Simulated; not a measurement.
# Counting the atoms in a cell of CsCaBr₃

CsCaBr₃, cubic, space group Pm3̄m (No. 221); a = 5.638 Å. The picture shows the structure after relaxing cell and atoms with PBEsol.

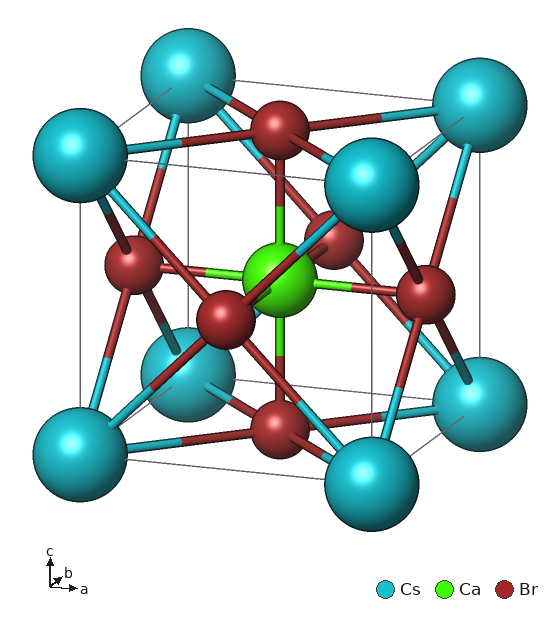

The picture shows more atoms than one cell owns: a corner is shared by eight cells, an edge by four and a face by two. That gives:

| element | place | drawn | share of each | atoms |
| --- | --- | --- | --- | --- |
| Cs | at a corner | 8 | 1/8 | 1 |
| Ca | inside | 1 | 1 | 1 |
| Br | on a face | 6 | 1/2 | 3 |

So the cell holds 1 Cs, 1 Ca and 3 Br, which is one formula unit of CsCaBr₃.

Its volume is 179.19 Å³ and the atoms in it weigh 412.70 u, so the density is 412.70 × 1.6605 / 179.19 = 3.82 g/cm³.

Whether CsCaBr₃ takes this structure at room conditions isn't tested here.

Measured cost: 4.9 s on 2 threads of Arm Neoverse V2, shared host (cell relaxation, PBEsol, CsCaBr3, 5 atoms, k-mesh 5×5×5, cutoff 420 eV).
